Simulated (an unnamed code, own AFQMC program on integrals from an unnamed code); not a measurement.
# GeNH₃ (singlet): quantum Monte Carlo beside coupled cluster at distance Ge1–N2 = 6.075 Å, cc-pVDZ

How near does AFQMC come to the top of the ladder for GeNH₃ (singlet)?

Computed with the unnamed code, Gaussian basis, and an in-house AFQMC program on its integrals; all values are calculated. Level: cc-pVDZ, frozen cores.

The runs, in order: PBE (unrestricted); r2SCAN (unrestricted); PBE0 (unrestricted); B3LYP (unrestricted); wB97M-V (unrestricted); B2PLYP (unrestricted); CCSD(T) on RHF; Phaseless AFQMC, CISD trial on RHF; UHF; CCSD(T) on UHF; Phaseless AFQMC, CISD trial on UHF.

1 further run of the same task is left out (it didn't finish).

## (1) The system

The geometry derives from a PBE0/def2-TZVP stationary point (not a proven minimum). One bond is set to the value named and the two fragments are kept rigid. No spin-orbit coupling is included. The filled d shell of Ge may be among the frozen orbitals whatever the setting's name suggests; the logs give the count.

5 atoms, charge 0, spin multiplicity 1.

Atoms are counted from 1 here; the program's logs count them from 0.

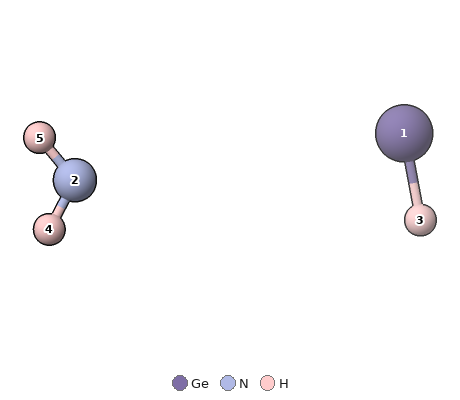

The geometry (germanium purple, nitrogen light blue, hydrogen pink); atoms are numbered from 1 in the order of the file.

## (2) PBE (unrestricted)

in.yaml reads:

```yaml
crystal:
  periodic: [false, false, false]
  atoms:
    - {symbol: Ge, position_ang: [0.000000, -0.445827, 3.840871]}
    - {symbol: N, position_ang: [0.000000, -0.235268, -2.230479]}
    - {symbol: H, position_ang: [0.000000, 1.150429, 3.970400]}
    - {symbol: H, position_ang: [0.000000, 0.602758, -2.789255]}
    - {symbol: H, position_ang: [0.000000, -1.072093, -2.791535]}
basis:
  gaussian: {orbitals: cc-pVDZ}
magnetization: {spin_polarized: true, initial_magnetization: 0}
hamiltonian: {xc: {name: PBE}}
output: {orbitals: {seedname: orbitals}}
```

Command:

```bash
dft run in.yaml --threads 1 --pin off --events-out ev --progress --plain --max-ram 1382MiB
```

Output:

```text
Functional definition: PBE
  name "PBE"
  cite "Perdew, Burke & Ernzerhof, Phys. Rev. Lett. 77, 3865 (1996) doi:10.1103/PhysRevLett.77.3865"
  parent pbe
  parameter kappa = 0.804
  parameter beta = 0.06672455060314922
  exchange = pbe_x(kappa = kappa, mu = beta*pi^2/3)
  correlation = pbe_c(beta = beta)
597 factors; integrals over basis functions are off by at most 1.2e-3 eV
mean field evaluation 1: about -58022.9378 eV, gradient 5.3e1 eV
mean field evaluation 2: about -57738.6933 eV, gradient 9.9e1 eV
mean field evaluation 4: about -58032.7347 eV, gradient 1.9e1 eV
mean field evaluation 8: about -58032.7350 eV, gradient 1.9e1 eV
mean field evaluation 16: about -58040.2382 eV, gradient 4.0e-1 eV
mean field evaluation 32: about -58041.2190 eV, gradient 8.8e-6 eV
mean field evaluation 64: about -58041.2190 eV, gradient 3.1e-6 eV
mean field evaluation 96: about -58041.2043 eV, gradient 8.5e-2 eV
mean field evaluation 128: about -58039.8386 eV, gradient 3.6e0 eV
mean field -58041.21904916 eV, -2132.9754583055 hartree, gradient 3.7e-6 eV, S^2 1.004687; 10 other end points of the search recorded, 0 dependent functions left out
reference -58041.21909208 eV, -2132.9754598825 hartree; 21, 21 occupied and 35, 35 virtual orbitals, 597 factors
Total energy: -58041.21909208 eV, -2132.9754598825 hartree
```

Wall time 3.2 s (1 thread of AMD EPYC 9R45 (Zen 5), shared host).

From the report: ⟨S²⟩ of the determinant 1.005 (pure singlet: 0.00). The determinant is far from a pure spin state, so its energy mixes those of several spin states (harmless only where they are near-degenerate, as at dissociation).

## (3) r2SCAN (unrestricted)

in.yaml, as its differences from that of step 2:

```diff
@@ -11,3 +11,2 @@
 magnetization: {spin_polarized: true, initial_magnetization: 0}
-hamiltonian: {xc: {name: PBE}}
-output: {orbitals: {seedname: orbitals}}
+hamiltonian: {xc: {name: r2SCAN}}
```

The command is unchanged.

Output:

```text
Functional definition: r2SCAN
  name "r2SCAN"
  cite "Furness, Kaplan, Ning, Perdew & Sun, J. Phys. Chem. Lett. 11, 8208 (2020) doi:10.1021/acs.jpclett.0c02405"
  cite "Furness, Kaplan, Ning, Perdew & Sun, J. Phys. Chem. Lett. 11, 9248 (2020) doi:10.1021/acs.jpclett.0c03077"
  parent r2scan
  parameter k0 = 0.174
  parameter k1 = 0.065
  parameter a1 = 4.9479
  exchange = r2scan_x(k0 = k0, k1 = k1, a1 = a1)
  correlation = r2scan_c
597 factors; integrals over basis functions are off by at most 1.2e-3 eV
mean field evaluation 1: about -58033.6999 eV, gradient 4.9e1 eV
mean field evaluation 2: about -57753.4561 eV, gradient 9.5e1 eV
mean field evaluation 4: about -58041.1844 eV, gradient 2.3e1 eV
mean field evaluation 8: about -58041.1848 eV, gradient 2.3e1 eV
mean field evaluation 16: about -58049.1078 eV, gradient 4.3e-1 eV
mean field evaluation 32: about -58050.6723 eV, gradient 3.8e-5 eV
mean field evaluation 64: about -58050.6723 eV, gradient 2.8e-6 eV
mean field evaluation 96: about -58050.6180 eV, gradient 1.9e0 eV
mean field -58050.67229069 eV, -2133.3228585238 hartree, gradient 1.3e-6 eV, S^2 1.009130; 9 other end points of the search recorded, 0 dependent functions left out
reference -58050.67230417 eV, -2133.3228590195 hartree; 21, 21 occupied and 35, 35 virtual orbitals, 597 factors
Total energy: -58050.67230417 eV, -2133.3228590195 hartree
```

Run time: 8.5 s. Hardware: 1 thread of AMD EPYC 9R45 (Zen 5), shared host.

From the report: ⟨S²⟩ of the determinant 1.009 (pure singlet: 0.00). The determinant is far from a pure spin state, so its energy mixes those of several spin states (harmless only where they are near-degenerate, as at dissociation).

## (4) PBE0 (unrestricted)

in.yaml, as its differences from that of step 3:

```diff
@@ -11,2 +11,3 @@
 magnetization: {spin_polarized: true, initial_magnetization: 0}
-hamiltonian: {xc: {name: r2SCAN}}
+hamiltonian: {xc: {name: PBE0}}
+output: {orbitals: {seedname: orbitals}}
```

The command is unchanged.

Output:

```text
Functional definition: PBE0
  name "PBE0"
  cite "Adamo & Barone, J. Chem. Phys. 110, 6158 (1999) doi:10.1063/1.478522"
  cite "Perdew, Burke & Ernzerhof, Phys. Rev. Lett. 77, 3865 (1996) doi:10.1103/PhysRevLett.77.3865"
  parent pbe
  parameter a = 0.25
  parameter kappa = 0.804
  parameter beta = 0.06672455060314922
  exchange = (1 - a)*pbe_x(kappa = kappa, mu = beta*pi^2/3) + a*exact_x
  correlation = pbe_c(beta = beta)
597 factors; integrals over basis functions are off by at most 1.2e-3 eV
mean field evaluation 1: about -58027.4943 eV, gradient 4.6e1 eV
mean field evaluation 2: about -57755.2974 eV, gradient 9.0e1 eV
mean field evaluation 4: about -58034.0785 eV, gradient 2.2e1 eV
mean field evaluation 8: about -58034.0789 eV, gradient 2.2e1 eV
mean field evaluation 16: about -58040.9017 eV, gradient 1.1e-1 eV
mean field evaluation 32: about -57756.0397 eV, gradient 9.0e1 eV
mean field evaluation 64: about -58042.9761 eV, gradient 8.4e-6 eV
mean field -58042.97608344 eV, -2133.0400281243 hartree, gradient 8.4e-6 eV, S^2 1.006553; 5 other end points of the search recorded, 0 dependent functions left out
reference -58042.97611466 eV, -2133.0400292714 hartree; 21, 21 occupied and 35, 35 virtual orbitals, 597 factors
Total energy: -58042.97611466 eV, -2133.0400292714 hartree
```

It took 2.3 s on 1 thread of AMD EPYC 9R45 (Zen 5), shared host.

From the report: ⟨S²⟩ of the determinant 1.007 (pure singlet: 0.00). The determinant is far from a pure spin state, so its energy mixes those of several spin states (harmless only where they are near-degenerate, as at dissociation).

## (5) B3LYP (unrestricted)

in.yaml, as its differences from that of step 4:

```diff
@@ -11,3 +11,2 @@
 magnetization: {spin_polarized: true, initial_magnetization: 0}
-hamiltonian: {xc: {name: PBE0}}
-output: {orbitals: {seedname: orbitals}}
+hamiltonian: {xc: {name: B3LYP}}
```

The command is unchanged.

Output:

```text
Functional definition: B3LYP
  name "B3LYP"
  cite "Stephens, Devlin, Chabalowski & Frisch, J. Phys. Chem. 98, 11623 (1994) doi:10.1021/j100096a001"
  cite "Becke, Phys. Rev. A 38, 3098 (1988) doi:10.1103/PhysRevA.38.3098"
  cite "Lee, Yang & Parr, Phys. Rev. B 37, 785 (1988) doi:10.1103/PhysRevB.37.785"
  cite "Vosko, Wilk & Nusair, Can. J. Phys. 58, 1200 (1980) doi:10.1139/p80-159"
  parameter a0 = 0.2
  parameter ax = 0.72
  parameter ac = 0.81
  exchange = (1 - a0 - ax)*slater_x + ax*b88_x + a0*exact_x
  correlation = (1 - ac)*vwn_rpa_c + ac*lyp_c
597 factors; integrals over basis functions are off by at most 1.2e-3 eV
mean field evaluation 1: about -58036.8504 eV, gradient 4.9e1 eV
mean field evaluation 2: about -57761.6895 eV, gradient 9.3e1 eV
mean field evaluation 4: about -58043.4796 eV, gradient 2.5e1 eV
mean field evaluation 8: about -57951.6440 eV, gradient 6.0e1 eV
mean field evaluation 16: about -58051.5008 eV, gradient 3.1e0 eV
mean field evaluation 32: about -58053.3566 eV, gradient 1.0e-5 eV
mean field evaluation 64: about -58053.3369 eV, gradient 1.1e-4 eV
mean field -58053.35657149 eV, -2133.4215040240 hartree, gradient 2.3e-6 eV, S^2 1.004915; 6 other end points of the search recorded, 0 dependent functions left out
reference -58053.35685269 eV, -2133.4215143577 hartree; 21, 21 occupied and 35, 35 virtual orbitals, 597 factors
Total energy: -58053.35685269 eV, -2133.4215143577 hartree
```

Wall time 3.3 s (1 thread of AMD EPYC 9R45 (Zen 5), shared host).

From the report: ⟨S²⟩ of the determinant 1.005 (pure singlet: 0.00). The determinant is far from a pure spin state, so its energy mixes those of several spin states (harmless only where they are near-degenerate, as at dissociation).

## (6) wB97M-V (unrestricted)

in.yaml, as its differences from that of step 5:

```diff
@@ -11,2 +11,3 @@
 magnetization: {spin_polarized: true, initial_magnetization: 0}
-hamiltonian: {xc: {name: B3LYP}}
+hamiltonian: {xc: {name: wB97M-V}}
+output: {orbitals: {seedname: orbitals}}
```

The command is unchanged.

Output:

```text
Functional definition: wB97M-V
  name "wB97M-V"
  cite "Mardirossian & Head-Gordon, J. Chem. Phys. 144, 214110 (2016) doi:10.1063/1.4952647"
  cite "Becke, J. Chem. Phys. 107, 8554 (1997) doi:10.1063/1.475007"
  cite "Vydrov & Van Voorhis, J. Chem. Phys. 133, 244103 (2010) doi:10.1063/1.3521275"
  # Of w^i u^j: cxij and so on, Table III.
  parameter omega = 0.3/bohr
  parameter cx = 0.15
  parameter cx01 = 1.007
  parameter cx10 = 0.259
  parameter css00 = 0.443
  parameter css04 = -1.437
  parameter css10 = -4.535
  parameter css20 = -3.390
  parameter css43 = 4.278
  parameter cos00 = 1.000
  parameter cos10 = 1.358
  parameter cos20 = 2.924
  parameter cos21 = -8.812
  parameter cos60 = -1.390
  parameter cos61 = 9.142
  parameter b = 6.0
  parameter c = 0.01
  gx(w, u) = 1 - cx + cx01*u + cx10*w
  gss(w, u) = css00 + css04*u^4 + css10*w + css20*w^2 + css43*w^4*u^3
  gos(w, u) = cos00 + cos10*w + (cos20 + cos21*u)*w^2 + (cos60 + cos61*u)*w^6
  exchange = spin_sum(e_x_unif_sr(omega)*gx(b97_w, b97_u_x)) + cx*exact_x_sr(omega) + exact_x_lr(omega)
  correlation = spin_sum(e_c_pw_mod_same_spin*gss(b97_w, b97_u_same))
      + integral(e_c_pw_mod_opposite_spin*gos(b97_w_opposite, b97_u_opposite)) + vv10(b, c)
597 factors; integrals over basis functions are off by at most 1.2e-3 eV
172 factors; integrals over basis functions are off by at most 8.1e-6 eV
mean field evaluation 1: about -58034.2637 eV, gradient 4.1e1 eV
mean field evaluation 2: about -57924.5007 eV, gradient 8.3e1 eV
mean field evaluation 4: about -58030.5617 eV, gradient 3.4e1 eV
mean field evaluation 8: about -58032.9028 eV, gradient 2.9e1 eV
mean field evaluation 16: about -58046.0776 eV, gradient 4.5e0 eV
mean field evaluation 32: about -58047.8734 eV, gradient 5.9e-1 eV
mean field evaluation 64: about -58047.9278 eV, gradient 4.3e-2 eV
mean field -58047.92867627 eV, -2133.2220325537 hartree, gradient 2.5e-6 eV, S^2 1.005023; 3 other end points of the search recorded, 0 dependent functions left out
reference -58047.92872069 eV, -2133.2220341860 hartree; 21, 21 occupied and 35, 35 virtual orbitals, 597 factors
Total energy: -58047.92872069 eV, -2133.2220341860 hartree
```

Run time: 8.5 s. Hardware: 1 thread of AMD EPYC 9R45 (Zen 5), shared host; peak memory 0.25 GiB.

From the report: ⟨S²⟩ of the determinant 1.005 (pure singlet: 0.00). The determinant is far from a pure spin state, so its energy mixes those of several spin states (harmless only where they are near-degenerate, as at dissociation).

## (7) B2PLYP (unrestricted)

in.yaml, as its differences from that of step 6:

```diff
@@ -11,3 +11,3 @@
 magnetization: {spin_polarized: true, initial_magnetization: 0}
-hamiltonian: {xc: {name: wB97M-V}}
-output: {orbitals: {seedname: orbitals}}
+hamiltonian: {xc: {name: B2PLYP}}
+correlation: {electrons: outside_noble_gas}
```

Same command.

Output:

```text
Functional definition: B2PLYP
  name "B2PLYP"
  cite "Grimme, J. Chem. Phys. 124, 034108 (2006) doi:10.1063/1.2148954"
  cite "Becke, Phys. Rev. A 38, 3098 (1988) doi:10.1103/PhysRevA.38.3098"
  cite "Lee, Yang & Parr, Phys. Rev. B 37, 785 (1988) doi:10.1103/PhysRevB.37.785"
  parameter a = 0.53
  parameter c = 0.27
  exchange = (1 - a)*b88_x + a*exact_x
  correlation = (1 - c)*lyp_c + c*(mp2_os + mp2_ss)
597 factors; integrals over basis functions are off by at most 1.2e-3 eV
mean field evaluation 1: about -58023.4971 eV, gradient 4.0e1 eV
mean field evaluation 2: about -58023.4949 eV, gradient 4.0e1 eV
mean field evaluation 4: about -58027.6268 eV, gradient 2.4e1 eV
mean field evaluation 8: about -57934.2117 eV, gradient 6.2e1 eV
mean field evaluation 16: about -58033.9492 eV, gradient 1.2e-1 eV
mean field evaluation 32: about -58037.2029 eV, gradient 5.5e-2 eV
mean field evaluation 64: about -58037.2019 eV, gradient 4.4e-2 eV
mean field evaluation 96: about -57997.8600 eV, gradient 2.8e1 eV
mean field -58037.20300674 eV, -2132.8278714686 hartree, gradient 1.8e-6 eV, S^2 1.008744; 6 other end points of the search recorded, 0 dependent functions left out
15 core orbitals not correlated: weight in the atoms' cores, before any rotation towards them, 0.999 or more for the frozen orbitals, at most 0.000 for the correlated occupied ones
reference -58037.20318174 eV, -2132.8278778997 hartree; 6, 6 occupied and 35, 35 virtual orbitals, 597 factors
second order -6.76343351 eV of doubles, -0.00000000 eV of singles
Total energy: -58039.02930879 eV, -2132.8949868309 hartree
```

Run time: 3.1 s. Hardware: 1 thread of AMD EPYC 9R45 (Zen 5), shared host.

From the report: ⟨S²⟩ of the determinant 1.009 (pure singlet: 0.00). The determinant is far from a pure spin state, so its energy mixes those of several spin states (harmless only where they are near-degenerate, as at dissociation).

## (8) CCSD(T) on RHF

in.yaml, as its differences from that of step 7:

```diff
@@ -10,4 +10,3 @@
   gaussian: {orbitals: cc-pVDZ}
-magnetization: {spin_polarized: true, initial_magnetization: 0}
-hamiltonian: {xc: {name: B2PLYP}}
-correlation: {electrons: outside_noble_gas}
+magnetization: {spin_polarized: false}
+correlation: {method: ccsd_t, electrons: outside_noble_gas, hamiltonian_folder: ham}
```

Launched as before.

Output:

```text
Functional definition: HF
  name "HF"
  cite "Fock, Z. Phys. 61, 126 (1930) doi:10.1007/BF01340294"
  parent pbe
  exchange = exact_x
  correlation = 0
597 factors; integrals over basis functions are off by at most 1.2e-3 eV
mean field evaluation 1: about -57987.3146 eV, gradient 4.5e1 eV
mean field evaluation 2: about -57987.3144 eV, gradient 4.5e1 eV
mean field evaluation 4: about -57989.5593 eV, gradient 3.0e1 eV
mean field evaluation 8: about -57982.0072 eV, gradient 4.7e1 eV
mean field evaluation 16: about -57992.7585 eV, gradient 1.1e1 eV
mean field evaluation 32: about -57991.2832 eV, gradient 1.4e1 eV
mean field evaluation 64: about -57993.6621 eV, gradient 2.2e-2 eV
mean field evaluation 96: about -57993.6622 eV, gradient 7.2e-1 eV
mean field evaluation 128: about -57993.6641 eV, gradient 1.8e-1 eV
mean field evaluation 160: about -57993.6636 eV, gradient 1.3e-2 eV
mean field evaluation 192: about -57988.6916 eV, gradient 7.0e-2 eV
mean field evaluation 224: about -57985.0283 eV, gradient 7.3e0 eV
mean field evaluation 256: about -57992.6182 eV, gradient 3.4e-2 eV
mean field evaluation 288: about -57993.6427 eV, gradient 3.3e-2 eV
mean field -57993.66452474 eV, -2131.2278617667 hartree, gradient 6.5e-8 eV, S^2 0.000000; 13 other end points of the search recorded, 0 dependent functions left out; unrestricted orbitals would lower it
mean field evaluation 320: about -57993.6511 eV, gradient 6.0e-5 eV
determinant -57993.66452474 eV, -2131.2278617667 hartree, with singles and doubles -58003.82997612 eV, -2131.6014352144 hartree
determinant -57993.65114253 eV, -2131.2273699792 hartree, with singles and doubles -58003.83304393 eV, -2131.6015479543 hartree
determinant -57993.64311934 eV, -2131.2270751327 hartree, with singles and doubles -58003.82837153 eV, -2131.6013762467 hartree
determinant -57992.61823881 eV, -2131.1894114677 hartree, with singles and doubles -58001.91442490 eV, -2131.5310400054 hartree
determinant -57988.77044075 eV, -2131.0480074973 hartree, with no singles and doubles
determinant -57993.66452474 eV, -2131.2278617667 hartree, with singles and doubles -58004.86703510 eV, -2131.6395464290 hartree
determinant -57993.65114253 eV, -2131.2273699792 hartree, with singles and doubles -58004.88616112 eV, -2131.6402492974 hartree
determinant -57993.64311934 eV, -2131.2270751327 hartree, with singles and doubles -58004.88532762 eV, -2131.6402186668 hartree
mean field evaluation 352: about -57989.5593 eV, gradient 2.1e1 eV
mean field evaluation 384: about -57999.0839 eV, gradient 1.1e0 eV
mean field evaluation 416: about -57999.1106 eV, gradient 6.3e-2 eV
mean field evaluation 448: about -57999.1026 eV, gradient 8.0e-2 eV
mean field evaluation 480: about -57994.9381 eV, gradient 1.0e0 eV
unrestricted determinant -57999.11184314 eV, -2131.4280470255 hartree, S^2 1.0189
15 core orbitals not correlated: weight in the atoms' cores, before any rotation towards them, 1.000 or more for the frozen orbitals, at most 0.000 for the correlated occupied ones
reference -57993.66452474 eV, -2131.2278617667 hartree; 6, 6 occupied and 35, 35 virtual orbitals, 597 factors
second order -12.12634561 eV of doubles, -0.00000000 eV of singles
cycle   1  -8.07435578 eV  change    -2.0e0 eV  update   1.5e-1
cycle   2  -8.97412724 eV  change   -9.0e-1 eV  update   1.2e-1
cycle   3  -9.51022430 eV  change   -5.4e-1 eV  update   1.0e-1
cycle   4  -9.88383588 eV  change   -3.7e-1 eV  update   8.8e-2
cycle   5  -10.16545008 eV  change   -2.8e-1 eV  update   7.4e-2
cycle   6  -10.38544898 eV  change   -2.2e-1 eV  update   6.2e-2
cycle   7  -10.55975361 eV  change   -1.7e-1 eV  update   5.1e-2
cycle   8  -11.26828266 eV  change   -7.1e-1 eV  update   4.1e-2
cycle   9  -11.22269887 eV  change    4.6e-2 eV  update   9.1e-3
cycle  10  -11.16353634 eV  change    5.9e-2 eV  update   4.7e-3
cycle  11  -11.19311031 eV  change   -3.0e-2 eV  update   4.1e-3
cycle  12  -11.20200352 eV  change   -8.9e-3 eV  update   1.2e-3
cycle  13  -11.20059100 eV  change    1.4e-3 eV  update   4.6e-4
cycle  14  -11.20417475 eV  change   -3.6e-3 eV  update   3.7e-4
cycle  15  -11.20379498 eV  change    3.8e-4 eV  update   2.9e-4
cycle  16  -11.20213425 eV  change    1.7e-3 eV  update   2.2e-4
cycle  17  -11.20242239 eV  change   -2.9e-4 eV  update   1.4e-4
cycle  18  -11.20253784 eV  change   -1.2e-4 eV  update   1.3e-4
cycle  19  -11.20240749 eV  change    1.3e-4 eV  update   1.2e-4
cycle  20  -11.20240560 eV  change    1.9e-6 eV  update   1.1e-4
cycle  21  -11.20242700 eV  change   -2.1e-5 eV  update   1.1e-4
cycle  22  -11.20246387 eV  change   -3.7e-5 eV  update   1.1e-4
cycle  23  -11.20255842 eV  change   -9.5e-5 eV  update   8.1e-5
cycle  24  -11.20258218 eV  change   -2.4e-5 eV  update   4.7e-5
cycle  25  -11.20254022 eV  change    4.2e-5 eV  update   2.6e-5
cycle  26  -11.20252007 eV  change    2.0e-5 eV  update   1.3e-5
cycle  27  -11.20252271 eV  change   -2.6e-6 eV  update   6.8e-6
cycle  28  -11.20252280 eV  change   -9.6e-8 eV  update   3.7e-6
cycle  29  -11.20251781 eV  change    5.0e-6 eV  update   2.4e-6
perturbative correction -1.75857828 eV, -0.0646265597 hartree
WARN: these amplitudes may be one of several solutions (largest doubles amplitude 0.88, level shift 12.13 eV)
Total energy: -58006.62562083 eV, -2131.7041732626 hartree
```

Wall time 6 s (1 thread of AMD EPYC 9R45 (Zen 5), shared host).

From the report: correlation -12.9611 eV; T1 0.067; largest double amplitude 0.88. The report flags that the cluster equations may have other roots.

This run also writes the integrals to the folder ham.

(Part 1 of 2 ends here.)
